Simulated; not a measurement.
**Geometry relaxation of Pt12F (part 1 of 2)**

System: Pt12F (slab, 13 atoms in the cell).
Method: DFT PBE, scalar-relativistic, plane waves, PAW, PAW set soft_1, no spin polarisation.

The structure derives from an entry of the Crystallography Open Database. The input holds or restrains some coordinates. Forces given for the steps count only the free coordinates. Figures and captions count atoms from 1; the log counts them from 0 in places.

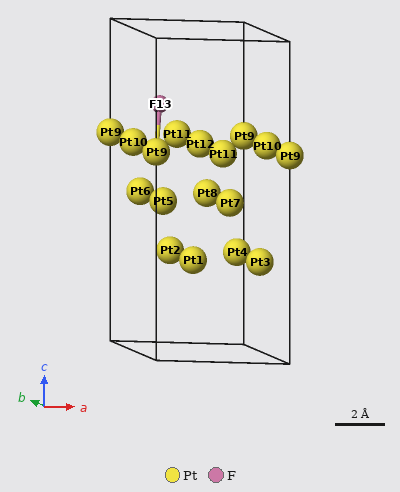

Figure 1. The structure as given in the input (ball-and-stick view of the cell of the calculation, with the vacuum cut short, seen slightly off an axis; bonded neighbours outside the cell are drawn too; atoms are numbered from 1 in the order of the input). An atom can appear more than once, as a periodic image.

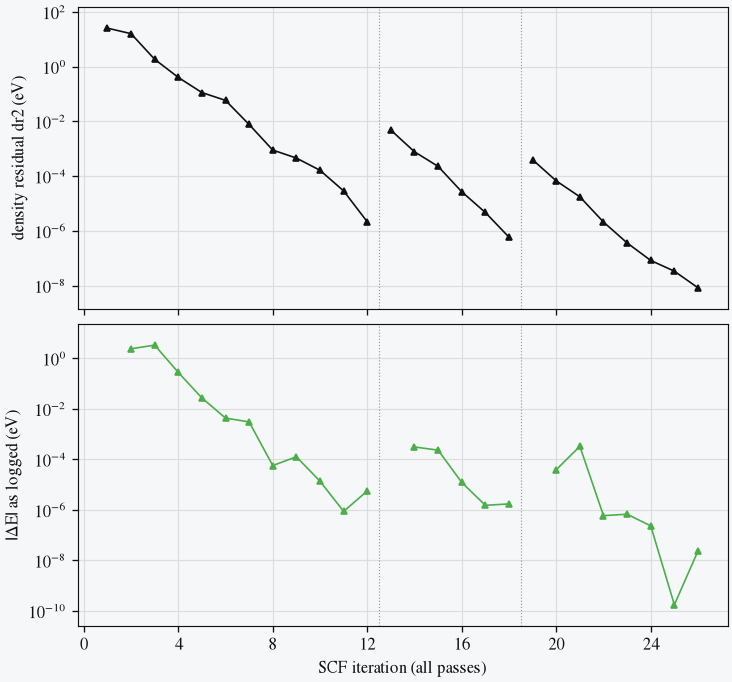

Figure 2. Convergence of the self-consistent field: density residual dr2 and size of the energy change against the SCF iteration. The dotted lines part the SCF passes of the relaxation: geometry steps, rejected trials and re-solves on a re-selected basis. The passes take 12, 6 and 8 iterations.

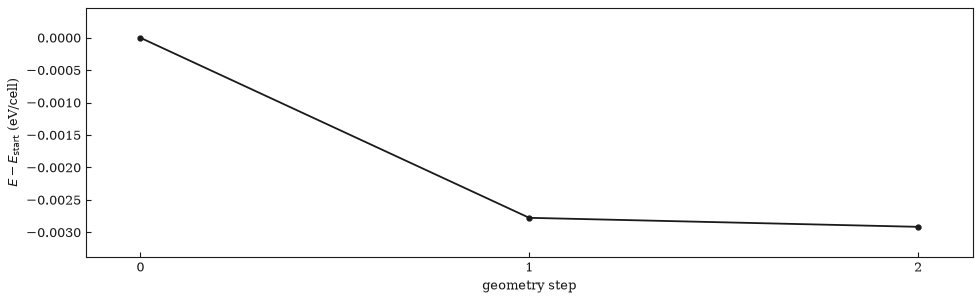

Figure 3. Progress of the restrained relaxation, step by step (the first geometry is step 0 here and step 1 in the log).

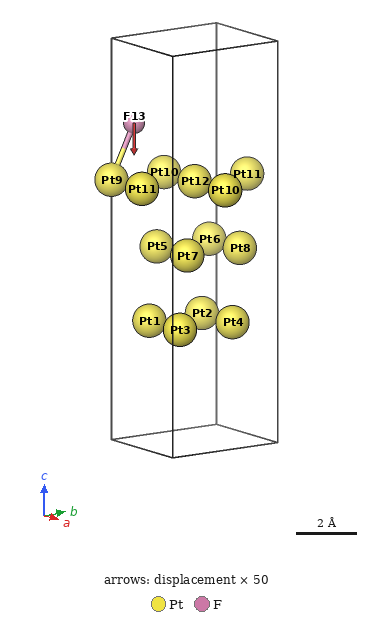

Figure 4. The starting structure with the displacements as red arrows, magnified 50 times (ball-and-stick view of the cell of the calculation, with the vacuum cut short, seen slightly off an axis). F13 moves most: 0.022 Å. Pt stays in place. The lattice vectors keep their values. Distances before and after: Pt9–F13 2.043 → 2.023 Å. Over 2 geometry steps the energy falls by 2.9 meV per cell of the calculation. The largest force component goes from 0.26 to 0.0016 eV/Å. (Atoms are counted from 1 in the order of the input.)

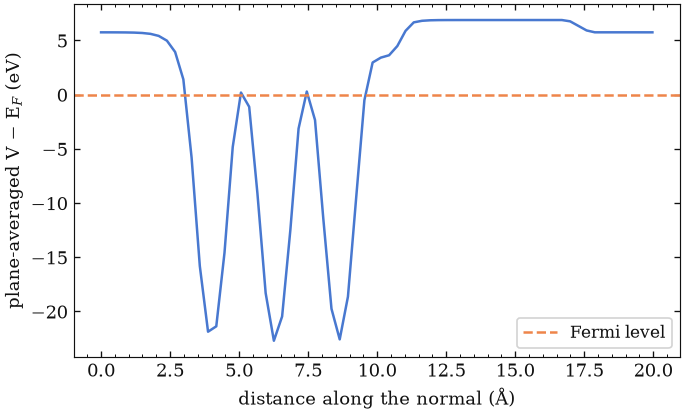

Figure 5. Plane average of the electrostatic potential energy of an electron across the cell, from the Fermi level. The vacuum level lies 6.89 eV above the Fermi level on the upper side and 5.75 eV on the lower.

These pictures come from the run below.

### Input file
```yaml
crystal:
  lattice:
    - [5.614328133, 0.0, 0.0]
    - [-2.8071640665, 4.8621507884, 0.0]
    - [0.0, 0.0, 20.1192652934]
  atoms:
    - { symbol: Pt, position: [0.3333333333, 0.1666666667, 0.198814417] }
    - { symbol: Pt, position: [0.3333333333, 0.6666666667, 0.198814417] }
    - { symbol: Pt, position: [0.8333333333, 0.1666666667, 0.198814417] }
    - { symbol: Pt, position: [0.8333333333, 0.6666666667, 0.198814417] }
    - { symbol: Pt, position: [0.1666666667, 0.3333333333, 0.3136149997] }
    - { symbol: Pt, position: [0.1666666667, 0.8333333333, 0.3136149997] }
    - { symbol: Pt, position: [0.6666666667, 0.3333333333, 0.3136149997] }
    - { symbol: Pt, position: [0.6666666667, 0.8333333333, 0.3136149997] }
    - { symbol: Pt, position: [0.0, 0.0, 0.4284085511] }
    - { symbol: Pt, position: [0.0, 0.5, 0.4284085511] }
    - { symbol: Pt, position: [0.5, 0.0, 0.4284085511] }
    - { symbol: Pt, position: [0.5, 0.5, 0.4284085511] }
    - { symbol: F, position: [0.0833333333, 0.1666666667, 0.5216261027] }
basis:
  ecutwfc: 420
kpoints:
  mp_grid: { grid: [6, 6, 1] }
hamiltonian:
  xc: pbe
  pseudopotentials: { kind: paw, paw: { folder: soft_1 } }
scf:
  occupations: { method: gaussian, width: 0.1 }
output:
  forces: true
  eigenvalues: true
relax:
  adjacent_minimum: "off"
  f_tol: 0.025
  max_steps: 16
  constraints:
    - { sites: [0, 1, 2, 3, 4, 5, 6, 7, 8, 9, 10, 11] }
    - { sites: [12], fix: xy }
efield:
  axis: 3
  dipole_correction: true
  ramp_width: 0.04
```

Launched with:
```bash
dft run input.yaml --threads 4 --pin off --max-ram 12288MiB --backend cpu --events-out ev --progress --plain --runs-dir out
```

### Output
```
Engine: dft, x86_64-unknown-linux-gnu
Pseudopotentials: kind: paw
Pseudopotential: Pt, paw, valence charge 18, recommended cutoff 420 eV (normal), [file]
Pseudopotential: F, paw, valence charge 7, recommended cutoff 420 eV (normal), [file]
Functional definition: PBE
  parameter kappa = 0.804
  parameter beta = 0.06672455060314922
  exchange = pbe_x(kappa = kappa, mu = beta*pi^2/3)
  correlation = pbe_c(beta = beta)
Crystal: 13 atoms, lattice volume = 549.210 Å³
Basis set: ecut = 420 eV, 10783 PW (Γ), exchange–correlation on 80×80×270 points (8 copies of the dense FFT grid, shifted against one another)
Bands: 134, of which v1, the nominal top of the filled ones, is band 112 counted from 1 (111 counted from 0)
Symmetry: 2 space group operations
Space group: Cm (ITA 8), of the structure as read, at distance tolerance 8.2e-5 Å
k-points: 13 of 36 (time reversal used)
Non-local potential: Pt, projectors of the file, l = 0: 3, l = 1: 2, l = 2: 2, l = 3: 1
Non-local potential: F, projectors of the file, l = 0: 2, l = 1: 2, l = 2: 1
PAW form: soft (Blöchl's): semilocal exchange-correlation on the pseudo side does not see the compensation charge
PAW one-centre angular grid: Pt, 590 points (default); XC on 64 Gauss nodes
PAW one-centre angular grid: F, 110 points (default); XC on 64 Gauss nodes
Initial density: superposition of atomic densities (neutral atoms: chi_scale 0, normalization atom)
Initial wavefunctions: pseudopotential atomic-orbital guess
Functional: x = pbe(κ = 0.804, μ = 0.2195149727645171), c = pbe(β = 0.06672455060314922)
SCF iter   1: F=—  HF=-151104.599794 eV  |F-HF|=—  |Δ(HF+E_count)|=         —  Δρ=6.19e-2  dr2=2.55e1  ethr=3.10e-3  p=0.000 e·Å  D=5.73e-6 V/Å  ΔV_dip=-0.00 eV  dr2_dipole=2.54e-1  V_vac-E_F(+/−)=4.80/4.80 eV  ⟨swp⟩=7.2  Hψ=7024  notcnv=0  defer=39
efield: sawtooth ramp at fractional position 0.8402 (placed from the atoms, in the widest stretch of the axis that holds none; the zero of the levels goes with the place), width 0.0400; the density the first Hamiltonian is built on has a dipole p = 0.000 e·Å; the dipole correction subtracts the counter field D = 5.73e-6 V/Å, which shifts the + side's vacuum level by -0.00 eV against the − side's; the planar-averaged density in the ramp window peaks in size at 9.7e-6 e/Å³
preconditioner: auto → LDOS  [metal: Δε(μ)=0.008 eV  Ē_g=7.285 eV  σ=0.100 eV  W_gap=0.04  n_scr=122 (ndim 8)  ℏωp=17.9 eV  f_vac=0.578  D(μ)=19.44/eV (n_scr^D=136)  β→1.0]
SCF iter   2: F=—  HF=-151102.222085 eV  |F-HF|=—  |Δ(HF+E_count)|=    2.38e0  Δρ=5.30e-2  dr2=1.60e1  ethr=3.10e-3  p=-0.173 e·Å  D=-5.69e-2 V/Å  ΔV_dip=1.15 eV  dr2_dipole=1.14e0  V_vac-E_F(+/−)=7.20/6.05 eV  ⟨swp⟩=3.0  Hψ=4459  notcnv=0  defer=168
SCF iter   3: F=—  HF=-151098.889863 eV  |F-HF|=—  |Δ(HF+E_count)|=    3.33e0  Δρ=1.42e-2  dr2=1.86e0  ethr=3.10e-3  p=-0.098 e·Å  D=-3.24e-2 V/Å  ΔV_dip=0.65 eV  dr2_dipole=6.42e-2  V_vac-E_F(+/−)=6.36/5.71 eV  ⟨swp⟩=2.1  Hψ=3350  notcnv=0  defer=170
SCF iter   4: F=—  HF=-151098.613456 eV  |F-HF|=—  |Δ(HF+E_count)|=   2.76e-1  Δρ=4.72e-3  dr2=4.04e-1  ethr=8.35e-4  p=-0.165 e·Å  D=-5.42e-2 V/Å  ΔV_dip=1.09 eV  dr2_dipole=4.83e-3  V_vac-E_F(+/−)=6.76/5.67 eV  ⟨swp⟩=2.2  Hψ=2878  notcnv=0  defer=161
SCF iter   5: F=—  HF=-151098.586415 eV  |F-HF|=—  |Δ(HF+E_count)|=   2.70e-2  Δρ=2.77e-3  dr2=1.13e-1  ethr=1.81e-4  p=-0.186 e·Å  D=-6.13e-2 V/Å  ΔV_dip=1.23 eV  dr2_dipole=2.29e-2  V_vac-E_F(+/−)=7.01/5.78 eV  ⟨swp⟩=2.0  Hψ=2346  notcnv=0  defer=161
SCF iter   6: F=—  HF=-151098.582118 eV  |F-HF|=—  |Δ(HF+E_count)|=   4.30e-3  Δρ=1.62e-3  dr2=5.84e-2  ethr=5.08e-5  p=-0.187 e·Å  D=-6.17e-2 V/Å  ΔV_dip=1.24 eV  dr2_dipole=1.32e-2  V_vac-E_F(+/−)=6.99/5.74 eV  ⟨swp⟩=2.2  Hψ=2285  notcnv=0  defer=161
SCF iter   7: F=—  HF=-151098.579085 eV  |F-HF|=—  |Δ(HF+E_count)|=   3.03e-3  Δρ=6.83e-4  dr2=7.69e-3  ethr=2.62e-5  p=-0.183 e·Å  D=-6.03e-2 V/Å  ΔV_dip=1.21 eV  dr2_dipole=8.17e-4  V_vac-E_F(+/−)=6.97/5.76 eV  ⟨swp⟩=1.2  Hψ=1593  notcnv=0  defer=161
SCF iter   8: F=—  HF=-151098.579142 eV  |F-HF|=—  |Δ(HF+E_count)|=   5.67e-5  Δρ=2.90e-4  dr2=8.94e-4  ethr=3.45e-6  p=-0.182 e·Å  D=-6.00e-2 V/Å  ΔV_dip=1.21 eV  dr2_dipole=3.22e-7  V_vac-E_F(+/−)=6.96/5.76 eV  ⟨swp⟩=2.1  Hψ=2420  notcnv=0  defer=161
SCF iter   9: F=—  HF=-151098.579268 eV  |F-HF|=—  |Δ(HF+E_count)|=   1.26e-4  Δρ=1.64e-4  dr2=4.56e-4  ethr=4.01e-7  p=-0.181 e·Å  D=-5.96e-2 V/Å  ΔV_dip=1.20 eV  dr2_dipole=2.00e-5  V_vac-E_F(+/−)=6.95/5.75 eV  ⟨swp⟩=2.1  Hψ=2329  notcnv=0  defer=161
SCF iter  10: F=—  HF=-151098.579282 eV  |F-HF|=—  |Δ(HF+E_count)|=   1.36e-5  Δρ=9.13e-5  dr2=1.63e-4  ethr=2.04e-7  p=-0.181 e·Å  D=-5.97e-2 V/Å  ΔV_dip=1.20 eV  dr2_dipole=7.51e-6  V_vac-E_F(+/−)=6.95/5.75 eV  ⟨swp⟩=1.1  Hψ=1579  notcnv=0  defer=161
SCF iter  11: F=—  HF=-151098.579283 eV  |F-HF|=—  |Δ(HF+E_count)|=   8.69e-7  Δρ=3.86e-5  dr2=2.88e-5  ethr=7.29e-8  p=-0.181 e·Å  D=-5.96e-2 V/Å  ΔV_dip=1.20 eV  dr2_dipole=2.95e-6  V_vac-E_F(+/−)=6.95/5.75 eV  ⟨swp⟩=1.5  Hψ=1642  notcnv=0  defer=161
SCF iter  12: F=-151098.579287 eV  HF=-151098.579288 eV  |F-HF|=1.42e-6  |Δ(HF+E_count)|=   5.60e-6  Δρ=1.29e-5  dr2=2.14e-6  ethr=7.01e-9  p=-0.181 e·Å  D=-5.96e-2 V/Å  ΔV_dip=1.20 eV  dr2_dipole=3.97e-8  V_vac-E_F(+/−)=6.95/5.75 eV  ⟨swp⟩=16.5  Hψ=8484  notcnv=0
SCF 1 converged in 12 iterations: F = -151098.579287 eV  dr2 = 2.14e-6
  greatest PAW one-centre occupation: 1.000 electrons in one spin orbital (limit 2), on the Pt atom at site 8 (counted from 0), in its partial waves of l = 0
relax step   1: F+E_penalty+E_count = -151098.57928696 eV  Δ(F+E_penalty+E_count) = +0.000e0 eV  max|allowed force component| = 2.599e-1 eV/Å  Δτ_max = 0.0000 Å  (12 SCF iters, dr2 threshold 1.56e-5 eV, accepted)
Initial density: handed on by an earlier stage of this run
Initial wavefunctions: those handed on with the density
iter 1 solved again at ethr=2.17e-6 eV; its pass at ethr=3.10e-3 eV (dr2=4.84e-3 eV) is discarded
SCF iter   1: F=—  HF=-151098.582150 eV  |F-HF|=—  |Δ(HF+E_count)|=         —  Δρ=1.12e-3  dr2=4.78e-3  ethr=2.17e-6  p=-0.181 e·Å  D=-5.96e-2 V/Å  ΔV_dip=1.20 eV  dr2_dipole=1.56e-3  V_vac-E_F(+/−)=6.95/5.75 eV  ⟨swp⟩=2.0  Hψ=4705  notcnv=0  defer=76
efield: sawtooth ramp at fractional position 0.8402 (handed on by an earlier solve), width 0.0400; the density the first Hamiltonian is built on has a dipole p = -0.181 e·Å; the dipole correction subtracts the counter field D = -5.96e-2 V/Å, which shifts the + side's vacuum level by +1.20 eV against the − side's; the planar-averaged density in the ramp window peaks in size at 1.1e-5 e/Å³
preconditioner: auto → LDOS  [metal: Δε(μ)=0.004 eV  Ē_g=7.351 eV  σ=0.100 eV  W_gap=0.02  n_scr=122 (ndim 8)  ℏωp=17.9 eV  f_vac=0.580  D(μ)=31.40/eV (n_scr^D=302)  β→1.0]
SCF iter   2: F=—  HF=-151098.581841 eV  |F-HF|=—  |Δ(HF+E_count)|=   3.09e-4  Δρ=3.99e-4  dr2=7.74e-4  ethr=2.14e-6  p=-0.173 e·Å  D=-5.69e-2 V/Å  ΔV_dip=1.15 eV  dr2_dipole=1.11e-4  V_vac-E_F(+/−)=6.90/5.75 eV  ⟨swp⟩=2.1  Hψ=2388  notcnv=0  defer=76
SCF iter   3: F=—  HF=-151098.582072 eV  |F-HF|=—  |Δ(HF+E_count)|=   2.31e-4  Δρ=1.36e-4  dr2=2.26e-4  ethr=3.47e-7  p=-0.174 e·Å  D=-5.74e-2 V/Å  ΔV_dip=1.16 eV  dr2_dipole=5.34e-5  V_vac-E_F(+/−)=6.91/5.75 eV  ⟨swp⟩=2.5  Hψ=2407  notcnv=0  defer=76
SCF iter   4: F=—  HF=-151098.582060 eV  |F-HF|=—  |Δ(HF+E_count)|=   1.22e-5  Δρ=5.88e-5  dr2=2.68e-5  ethr=1.02e-7  p=-0.173 e·Å  D=-5.70e-2 V/Å  ΔV_dip=1.15 eV  dr2_dipole=2.67e-6  V_vac-E_F(+/−)=6.90/5.75 eV  ⟨swp⟩=2.4  Hψ=2456  notcnv=0  defer=76
SCF iter   5: F=—  HF=-151098.582062 eV  |F-HF|=—  |Δ(HF+E_count)|=   1.51e-6  Δρ=2.35e-5  dr2=4.68e-6  ethr=1.20e-8  p=-0.173 e·Å  D=-5.70e-2 V/Å  ΔV_dip=1.15 eV  dr2_dipole=2.11e-7  V_vac-E_F(+/−)=6.90/5.75 eV  ⟨swp⟩=3.6  Hψ=3336  notcnv=0  defer=76
SCF iter   6: F=-151098.582063 eV  HF=-151098.582063 eV  |F-HF|=3.18e-7  |Δ(HF+E_count)|=   1.72e-6  Δρ=8.13e-6  dr2=5.86e-7  ethr=1.89e-9  p=-0.173 e·Å  D=-5.70e-2 V/Å  ΔV_dip=1.15 eV  dr2_dipole=3.84e-9  V_vac-E_F(+/−)=6.90/5.75 eV  ⟨swp⟩=11.5  Hψ=6998  notcnv=0
SCF 2 converged in 6 iterations: F = -151098.582063 eV  dr2 = 5.86e-7
relax step   2: F+E_penalty+E_count = -151098.58206300 eV  Δ(F+E_penalty+E_count) = -2.776e-3 eV  max|allowed force component| = 5.861e-2 eV/Å  Δτ_max = 0.0173 Å  (6 SCF iters, dr2 threshold 4.22e-6 eV, accepted)
```

Run time: a run of the PBE relaxation behind this (13 atoms in its input) took 88 s of wall time on 4 threads of AMD EPYC 7R43 (Zen 3), with a peak memory of 2 GiB. The host was shared, and the program was a development build.
